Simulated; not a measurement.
**Geometry relaxation, with input and output: RuW₁₆O₄ (part 1 of 4)**

The run: geometry relaxation of RuW₁₆O₄ (slab, 21 atoms in the cell). Method and program: DFT PBE+D3(BJ), scalar-relativistic, plane waves, PAW, no spin polarisation.

The structure derives from an entry of the Crystallography Open Database. The input holds or restrains some coordinates. Forces given for the steps count only the free coordinates. It belongs to a series of runs on one base structure; here: 1 RuO4 a cell, flat, over a top W site.

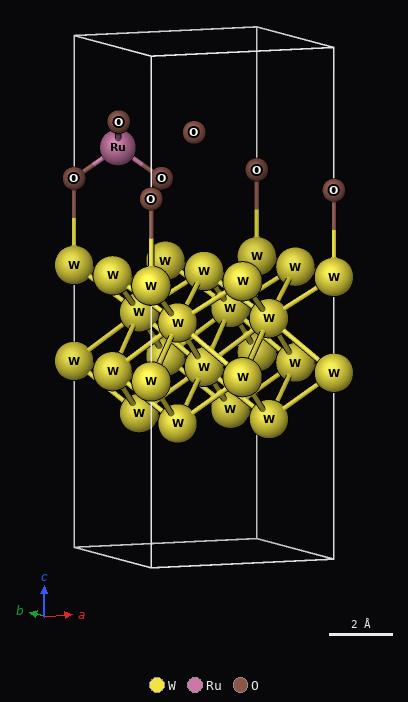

Fig. 1: The structure as given in the input (ball-and-stick view of the cell of the calculation, with the vacuum cut short, seen slightly off an axis). An atom can appear more than once, as a periodic image.

**Input**
```yaml
crystal:
  lattice:
    - [6.3187499359, 0.0, 0.0]
    - [0.0, 6.3187499359, 0.0]
    - [0.0, 0.0, 24.713562452]
  atoms:
    - { symbol: W, position: [0.25, 0.75, 0.3237088953] }
    - { symbol: W, position: [0.25, 0.25, 0.3237088953] }
    - { symbol: W, position: [0.75, 0.75, 0.3237088953] }
    - { symbol: W, position: [0.75, 0.25, 0.3237088953] }
    - { symbol: W, position: [0.5, 0.5, 0.3876287566] }
    - { symbol: W, position: [0.5, 0.0, 0.3876287566] }
    - { symbol: W, position: [0.0, 0.5, 0.3876287566] }
    - { symbol: W, position: [0.0, 0.0, 0.3876287566] }
    - { symbol: W, position: [0.75, 0.25, 0.454625037] }
    - { symbol: W, position: [0.75, 0.75, 0.454625037] }
    - { symbol: W, position: [0.25, 0.25, 0.454625037] }
    - { symbol: W, position: [0.25, 0.75, 0.454625037] }
    - { symbol: W, position: [0.0, 0.0, 0.5120089515] }
    - { symbol: W, position: [0.0, 0.5, 0.5120089515] }
    - { symbol: W, position: [0.5, 0.0, 0.5120089515] }
    - { symbol: W, position: [0.5, 0.5, 0.5120089515] }
    - { symbol: Ru, position: [0.2051001165, -0.0821981508, 0.6644475167] }
    - { symbol: O, position: [0.0, 0.0, 0.6244977927] }
    - { symbol: O, position: [0.1229147895, -0.2873075415, 0.7043931944] }
    - { symbol: O, position: [0.2873075415, 0.1229147895, 0.7043931944] }
    - { symbol: O, position: [0.4102095073, -0.1643834778, 0.6244977927] }
basis:
  ecutwfc: 420
kpoints:
  mp_grid: { grid: [3, 3, 1] }
hamiltonian:
  xc: pbe
  dispersion: d3bj
scf:
  occupations: { method: gaussian, width: 0.1 }
output:
  forces: true
  eigenvalues: true
  write_density: true
  write_potential: true
  elf: true
  volumetric_format: npy
relax:
  adjacent_minimum: "off"
  f_tol: 0.04
  max_steps: 100
  constraints: [{ sites: [0, 1, 2, 3, 4, 5, 6, 7] }]
efield:
  axis: 3
  dipole_correction: true
  ramp_width: 0.04
```

Launched with:
```bash
dft run input.yaml --threads 8 --pin off --max-ram 20480MiB --backend cpu --events-out ev --progress --plain --runs-dir out
```

**The program's output**
```
Engine: dft, x86_64-unknown-linux-gnu
Pseudopotentials: kind: paw
Pseudopotential: W, paw, valence charge 14, recommended cutoff 420 eV (normal), W.paw
Pseudopotential: Ru, paw, valence charge 16, recommended cutoff 420 eV (normal), Ru.paw
Pseudopotential: O, paw, valence charge 6, recommended cutoff 420 eV (normal), O.paw
Functional definition: PBE
  parameter kappa = 0.804
  parameter beta = 0.06672455060314922
  exchange = pbe_x(kappa = kappa, mu = beta*pi^2/3)
  correlation = pbe_c(beta = beta)
Crystal: 21 atoms, lattice volume = 986.729 Å³
Basis set: ecut = 420 eV, 19303 PW (Γ), exchange–correlation on 90×90×360 points (8 copies of the dense FFT grid, shifted against one another)
Bands: 159, of which v1, the nominal top of the filled ones, is band 132 counted from 1 (131 counted from 0)
Symmetry: 1 space group operations
Space group: P1 (ITA 1), of the structure as read, at distance tolerance 1.0e-4 Å
k-points: 5 of 9 (time reversal used)
Non-local potential: W, projectors of the file, l = 0: 3, l = 1: 2, l = 2: 2, l = 3: 1
Non-local potential: Ru, projectors of the file, l = 0: 3, l = 1: 2, l = 2: 2, l = 3: 1
Non-local potential: O, projectors of the file, l = 0: 2, l = 1: 2, l = 2: 1
PAW form: soft (Blöchl's): semilocal exchange-correlation on the pseudo side does not see the compensation charge
PAW one-centre angular grid: W, 590 points (default); XC on 64 Gauss nodes
PAW one-centre angular grid: Ru, 590 points (default); XC on 64 Gauss nodes
PAW one-centre angular grid: O, 110 points (default); XC on 64 Gauss nodes
Initial density: superposition of atomic densities (neutral atoms: chi_scale 0, normalization atom), corrected by the library's trained network
Initial wavefunctions: pseudopotential atomic-orbital guess
Functional: x = pbe(κ = 0.804, μ = 0.2195149727645171), c = pbe(β = 0.06672455060314922)
SCF iter   1: F=—  HF=-174287.737027 eV  |F-HF|=—  |Δ(HF+E_count)|=         —  Δρ=1.12e-2  dr2=1.01e1  ethr=1.77e-3  p=-0.451 e·Å  D=-8.26e-2 V/Å  ΔV_dip=2.04 eV  dr2_dipole=2.55e0  V_vac-E_F(+/−)=6.58/4.54 eV  ⟨swp⟩=11.4  Hψ=3966  notcnv=0
efield: sawtooth ramp at fractional position 0.9941 (placed from the atoms, in the widest stretch of the axis that holds none; the zero of the levels goes with the place), width 0.0400; the density the first Hamiltonian is built on has a dipole p = -0.451 e·Å; the dipole correction subtracts the counter field D = -8.26e-2 V/Å, which shifts the + side's vacuum level by +2.04 eV against the − side's; the planar-averaged density in the ramp window peaks in size at 5.6e-5 e/Å³
preconditioner: auto → LDOS  [insulator: Δε(μ)=0.190 eV  Ē_g=5.496 eV  σ=0.100 eV  W_gap=0.71  n_scr=156 (ndim 8)  ℏωp=13.4 eV  f_vac=0.580  D(μ)=14.27/eV (n_scr^D=84)  ε∞_Penn≈6.9  β→1.0]
SCF iter   2: F=—  HF=-174295.985584 eV  |F-HF|=—  |Δ(HF+E_count)|=    8.25e0  Δρ=6.76e-2  dr2=3.31e2  ethr=1.77e-3  p=-0.186 e·Å  D=-3.41e-2 V/Å  ΔV_dip=0.84 eV  dr2_dipole=1.24e2  V_vac-E_F(+/−)=4.92/4.08 eV  ⟨swp⟩=4.2  Hψ=1686  notcnv=0  defer=75  recentre
SCF iter   3: F=—  HF=-174287.457381 eV  |F-HF|=—  |Δ(HF+E_count)|=    8.53e0  Δρ=8.49e-3  dr2=6.77e0  ethr=1.77e-3  p=-0.448 e·Å  D=-8.21e-2 V/Å  ΔV_dip=2.03 eV  dr2_dipole=2.11e0  V_vac-E_F(+/−)=6.47/4.44 eV  ⟨swp⟩=3.8  Hψ=1577  notcnv=0  defer=63
SCF iter   4: F=—  HF=-174287.246174 eV  |F-HF|=—  |Δ(HF+E_count)|=   2.11e-1  Δρ=9.36e-3  dr2=3.56e0  ethr=1.77e-3  p=-0.403 e·Å  D=-7.39e-2 V/Å  ΔV_dip=1.83 eV  dr2_dipole=8.34e-1  V_vac-E_F(+/−)=6.05/4.22 eV  ⟨swp⟩=2.2  Hψ=952  notcnv=0  defer=81
SCF iter   5: F=—  HF=-174287.070897 eV  |F-HF|=—  |Δ(HF+E_count)|=   1.75e-1  Δρ=4.10e-3  dr2=1.02e0  ethr=1.35e-3  p=-0.437 e·Å  D=-8.01e-2 V/Å  ΔV_dip=1.98 eV  dr2_dipole=5.00e-1  V_vac-E_F(+/−)=6.16/4.18 eV  ⟨swp⟩=2.0  Hψ=1041  notcnv=0  defer=84
SCF iter   6: F=—  HF=-174287.038875 eV  |F-HF|=—  |Δ(HF+E_count)|=   3.20e-2  Δρ=2.18e-3  dr2=4.35e-2  ethr=3.85e-4  p=-0.409 e·Å  D=-7.50e-2 V/Å  ΔV_dip=1.85 eV  dr2_dipole=1.78e-2  V_vac-E_F(+/−)=6.02/4.17 eV  ⟨swp⟩=2.4  Hψ=931  notcnv=0  defer=80
SCF iter   7: F=—  HF=-174287.045163 eV  |F-HF|=—  |Δ(HF+E_count)|=   6.29e-3  Δρ=3.61e-3  dr2=6.28e-1  ethr=1.65e-5  p=-0.392 e·Å  D=-7.20e-2 V/Å  ΔV_dip=1.78 eV  dr2_dipole=2.76e-1  V_vac-E_F(+/−)=5.97/4.19 eV  ⟨swp⟩=3.0  Hψ=1568  notcnv=0  defer=80
SCF iter   8: F=—  HF=-174287.035275 eV  |F-HF|=—  |Δ(HF+E_count)|=   9.89e-3  Δρ=6.39e-4  dr2=1.54e-2  ethr=1.65e-5  p=-0.404 e·Å  D=-7.40e-2 V/Å  ΔV_dip=1.83 eV  dr2_dipole=7.79e-3  V_vac-E_F(+/−)=6.00/4.17 eV  ⟨swp⟩=2.0  Hψ=1378  notcnv=0  defer=80
SCF iter   9: F=—  HF=-174287.034455 eV  |F-HF|=—  |Δ(HF+E_count)|=   8.20e-4  Δρ=1.59e-4  dr2=1.21e-4  ethr=5.84e-6  p=-0.400 e·Å  D=-7.34e-2 V/Å  ΔV_dip=1.81 eV  dr2_dipole=1.58e-8  V_vac-E_F(+/−)=5.98/4.17 eV  ⟨swp⟩=1.6  Hψ=918  notcnv=0  defer=80
SCF iter  10: F=—  HF=-174287.034506 eV  |F-HF|=—  |Δ(HF+E_count)|=   5.09e-5  Δρ=5.89e-5  dr2=8.19e-5  ethr=4.58e-8  p=-0.400 e·Å  D=-7.33e-2 V/Å  ΔV_dip=1.81 eV  dr2_dipole=2.63e-5  V_vac-E_F(+/−)=5.98/4.17 eV  ⟨swp⟩=3.0  Hψ=1479  notcnv=0  defer=80
SCF iter  11: F=-174287.034482 eV  HF=-174287.034516 eV  |F-HF|=3.33e-5  |Δ(HF+E_count)|=   9.31e-6  Δρ=3.53e-5  dr2=3.53e-5  ethr=1.52e-8  p=-0.399 e·Å  D=-7.32e-2 V/Å  ΔV_dip=1.81 eV  dr2_dipole=1.20e-5  V_vac-E_F(+/−)=5.98/4.17 eV  ⟨swp⟩=25.4  Hψ=8990  notcnv=0
SCF 1 converged in 11 iterations: F = -174287.034482 eV  dr2 = 3.53e-5
  greatest PAW one-centre occupation: 1.000 electrons in one spin orbital (limit 2), on the W atom at site 6 (counted from 0), in its partial waves of l = 0
relax step   1: F+E_penalty+E_count = -174287.03448233 eV  Δ(F+E_penalty+E_count) = +0.000e0 eV  max|allowed force component| = 2.507e0 eV/Å  Δτ_max = 0.0000 Å  (11 SCF iters, dr2 threshold 4.00e-5 eV, accepted)
Initial density: handed on by an earlier stage of this run
Initial wavefunctions: those handed on with the density
SCF iter   1: F=—  HF=-174288.016430 eV  |F-HF|=—  |Δ(HF+E_count)|=         —  Δρ=1.45e-2  dr2=1.18e1  ethr=3.10e-3  p=-0.399 e·Å  D=-7.32e-2 V/Å  ΔV_dip=1.81 eV  dr2_dipole=4.85e0  V_vac-E_F(+/−)=6.04/4.23 eV  ⟨swp⟩=5.0  Hψ=1657  notcnv=0  defer=65
efield: sawtooth ramp at fractional position 0.9941 (handed on by an earlier solve), width 0.0400; the density the first Hamiltonian is built on has a dipole p = -0.399 e·Å; the dipole correction subtracts the counter field D = -7.32e-2 V/Å, which shifts the + side's vacuum level by +1.81 eV against the − side's; the planar-averaged density in the ramp window peaks in size at 4.1e-6 e/Å³
preconditioner: auto → LDOS  [metal: Δε(μ)=0.025 eV  Ē_g=5.488 eV  σ=0.100 eV  W_gap=0.14  n_scr=156 (ndim 8)  ℏωp=13.4 eV  f_vac=0.582  D(μ)=28.12/eV (n_scr^D=204)  β→1.0]
SCF iter   2: F=—  HF=-174287.727817 eV  |F-HF|=—  |Δ(HF+E_count)|=   2.89e-1  Δρ=5.21e-3  dr2=7.88e-1  ethr=3.10e-3  p=-0.417 e·Å  D=-7.65e-2 V/Å  ΔV_dip=1.89 eV  dr2_dipole=1.63e-1  V_vac-E_F(+/−)=6.08/4.19 eV  ⟨swp⟩=2.0  Hψ=943  notcnv=0  defer=80
SCF iter   3: F=—  HF=-174287.817801 eV  |F-HF|=—  |Δ(HF+E_count)|=   9.00e-2  Δρ=4.96e-3  dr2=1.04e0  ethr=2.98e-4  p=-0.424 e·Å  D=-7.77e-2 V/Å  ΔV_dip=1.92 eV  dr2_dipole=6.59e-2  V_vac-E_F(+/−)=6.08/4.16 eV  ⟨swp⟩=3.0  Hψ=1413  notcnv=0  defer=85
SCF iter   4: F=—  HF=-174287.747875 eV  |F-HF|=—  |Δ(HF+E_count)|=   6.99e-2  Δρ=1.74e-3  dr2=8.55e-2  ethr=2.98e-4  p=-0.425 e·Å  D=-7.79e-2 V/Å  ΔV_dip=1.93 eV  dr2_dipole=3.64e-3  V_vac-E_F(+/−)=6.08/4.16 eV  ⟨swp⟩=2.0  Hψ=1041  notcnv=0  defer=85
SCF iter   5: F=—  HF=-174287.741343 eV  |F-HF|=—  |Δ(HF+E_count)|=   6.53e-3  Δρ=6.54e-4  dr2=1.08e-2  ethr=3.24e-5  p=-0.423 e·Å  D=-7.76e-2 V/Å  ΔV_dip=1.92 eV  dr2_dipole=1.95e-3  V_vac-E_F(+/−)=6.07/4.16 eV  ⟨swp⟩=2.0  Hψ=1169  notcnv=0  defer=81
SCF iter   6: F=—  HF=-174287.743013 eV  |F-HF|=—  |Δ(HF+E_count)|=   1.67e-3  Δρ=3.52e-4  dr2=2.17e-3  ethr=4.08e-6  p=-0.422 e·Å  D=-7.74e-2 V/Å  ΔV_dip=1.91 eV  dr2_dipole=5.63e-5  V_vac-E_F(+/−)=6.06/4.15 eV  ⟨swp⟩=2.4  Hψ=1044  notcnv=0  defer=81
SCF iter   7: F=—  HF=-174287.743377 eV  |F-HF|=—  |Δ(HF+E_count)|=   3.64e-4  Δρ=2.31e-4  dr2=7.89e-4  ethr=8.22e-7  p=-0.421 e·Å  D=-7.72e-2 V/Å  ΔV_dip=1.91 eV  dr2_dipole=1.54e-9  V_vac-E_F(+/−)=6.06/4.15 eV  ⟨swp⟩=2.6  Hψ=1005  notcnv=0  defer=81
SCF iter   8: F=—  HF=-174287.743414 eV  |F-HF|=—  |Δ(HF+E_count)|=   3.69e-5  Δρ=1.49e-4  dr2=2.56e-4  ethr=2.99e-7  p=-0.420 e·Å  D=-7.71e-2 V/Å  ΔV_dip=1.90 eV  dr2_dipole=2.40e-6  V_vac-E_F(+/−)=6.06/4.15 eV  ⟨swp⟩=2.2  Hψ=996  notcnv=0  defer=81
SCF iter   9: F=-174287.743463 eV  HF=-174287.743483 eV  |F-HF|=2.04e-5  |Δ(HF+E_count)|=   6.92e-5  Δρ=6.30e-5  dr2=5.90e-5  ethr=3.79e-8  p=-0.420 e·Å  D=-7.69e-2 V/Å  ΔV_dip=1.90 eV  dr2_dipole=1.80e-8  V_vac-E_F(+/−)=6.05/4.15 eV  ⟨swp⟩=25.4  Hψ=9237  notcnv=0
SCF 2 converged in 9 iterations: F = -174287.743463 eV  dr2 = 5.90e-5
[... from here on the iterations of each SCF are left out, up to the last one ...]
relax step   2: F+E_penalty+E_count = -174287.74346250 eV  Δ(F+E_penalty+E_count) = -7.090e-1 eV  max|allowed force component| = 2.732e0 eV/Å  Δτ_max = 0.1945 Å  (9 SCF iters, dr2 threshold 1.00e-4 eV, accepted)
[... from here on the SCF iterations and repeated set-up lines of each step are left out, up to the last step ...]
SCF 3 converged in 9 iterations: F = -174288.507504 eV  dr2 = 3.37e-5
relax step   3: F+E_penalty+E_count = -174288.50750436 eV  Δ(F+E_penalty+E_count) = -7.640e-1 eV  max|allowed force component| = 3.060e0 eV/Å  Δτ_max = 0.1943 Å  (9 SCF iters, dr2 threshold 1.00e-4 eV, accepted)
SCF 4 converged in 8 iterations: F = -174289.356156 eV  dr2 = 4.72e-5
relax step   4: F+E_penalty+E_count = -174289.35615608 eV  Δ(F+E_penalty+E_count) = -8.487e-1 eV  max|allowed force component| = 2.801e0 eV/Å  Δτ_max = 0.1944 Å  (8 SCF iters, dr2 threshold 1.00e-4 eV, accepted)
SCF 5 converged in 9 iterations: F = -174290.097937 eV  dr2 = 1.65e-5
relax step   5: F+E_penalty+E_count = -174290.09793711 eV  Δ(F+E_penalty+E_count) = -7.418e-1 eV  max|allowed force component| = 2.723e0 eV/Å  Δτ_max = 0.1901 Å  (9 SCF iters, dr2 threshold 1.00e-4 eV, accepted)
SCF 6 converged in 10 iterations: F = -174290.664255 eV  dr2 = 1.38e-5
relax step   6: F+E_penalty+E_count = -174290.66425487 eV  Δ(F+E_penalty+E_count) = -5.663e-1 eV  max|allowed force component| = 1.505e0 eV/Å  Δτ_max = 0.1992 Å  (10 SCF iters, dr2 threshold 1.00e-4 eV, accepted)
SCF 7 converged in 7 iterations: F = -174290.814406 eV  dr2 = 7.97e-5
relax step   7: F+E_penalty+E_count = -174290.81440615 eV  Δ(F+E_penalty+E_count) = -1.502e-1 eV  max|allowed force component| = 6.675e-1 eV/Å  Δτ_max = 0.2000 Å  (7 SCF iters, dr2 threshold 1.00e-4 eV, accepted)
SCF 8 converged in 9 iterations: F = -174290.921902 eV  dr2 = 4.36e-5
relax step   8: F+E_penalty+E_count = -174290.92190224 eV  Δ(F+E_penalty+E_count) = -1.075e-1 eV  max|allowed force component| = 3.312e-1 eV/Å  Δτ_max = 0.1922 Å  (9 SCF iters, dr2 threshold 8.76e-5 eV, accepted)
SCF 9 converged in 10 iterations: F = -174290.975623 eV  dr2 = 9.43e-6
relax step   9: F+E_penalty+E_count = -174290.97562282 eV  Δ(F+E_penalty+E_count) = -5.372e-2 eV  max|allowed force component| = 3.194e-1 eV/Å  Δτ_max = 0.2000 Å  (10 SCF iters, dr2 threshold 2.16e-5 eV, accepted)
SCF 10 converged in 8 iterations: F = -174290.997581 eV  dr2 = 2.27e-5
relax step  10: F+E_penalty+E_count = -174290.99758086 eV  Δ(F+E_penalty+E_count) = -2.196e-2 eV  max|allowed force component| = 1.244e-1 eV/Å  Δτ_max = 0.1842 Å  (8 SCF iters, dr2 threshold 2.51e-5 eV, accepted)
SCF 11 converged in 11 iterations: F = -174291.011596 eV  dr2 = 7.41e-7
relax step  11: F+E_penalty+E_count = -174291.01159583 eV  Δ(F+E_penalty+E_count) = -1.401e-2 eV  max|allowed force component| = 2.120e-1 eV/Å  Δτ_max = 0.1607 Å  (11 SCF iters, dr2 threshold 2.35e-6 eV, accepted)
SCF 12 converged in 11 iterations: F = -174291.034154 eV  dr2 = 1.16e-6
relax step  12: F+E_penalty+E_count = -174291.03415412 eV  Δ(F+E_penalty+E_count) = -2.256e-2 eV  max|allowed force component| = 5.423e-1 eV/Å  Δτ_max = 0.1957 Å  (11 SCF iters, dr2 threshold 6.82e-6 eV, accepted)
SCF 13 converged in 9 iterations: F = -174291.078936 eV  dr2 = 6.77e-5
relax step  13: F+E_penalty+E_count = -174291.07893620 eV  Δ(F+E_penalty+E_count) = -4.478e-2 eV  max|allowed force component| = 6.769e-1 eV/Å  Δτ_max = 0.1967 Å  (9 SCF iters, dr2 threshold 1.00e-4 eV, accepted)
SCF 14 converged in 10 iterations: F = -174291.141723 eV  dr2 = 9.49e-6
relax step  14: F+E_penalty+E_count = -174291.14172302 eV  Δ(F+E_penalty+E_count) = -6.279e-2 eV  max|allowed force component| = 5.860e-1 eV/Å  Δτ_max = 0.1951 Å  (10 SCF iters, dr2 threshold 1.00e-4 eV, accepted)
SCF 15 converged in 10 iterations: F = -174291.227815 eV  dr2 = 2.57e-5
relax step  15: F+E_penalty+E_count = -174291.22781523 eV  Δ(F+E_penalty+E_count) = -8.609e-2 eV  max|allowed force component| = 4.576e-1 eV/Å  Δτ_max = 0.1955 Å  (10 SCF iters, dr2 threshold 1.00e-4 eV, accepted)
SCF 16 converged in 10 iterations: F = -174291.329546 eV  dr2 = 4.57e-5
```

Run time: the PBE+D3(BJ) relaxation behind this (21 atoms in its input) took 5.4 min on 8 threads of Intel Xeon 6975P-C (Granite Rapids), with a peak memory of 3.5 GiB. The host was shared with other jobs. The program was a development build.
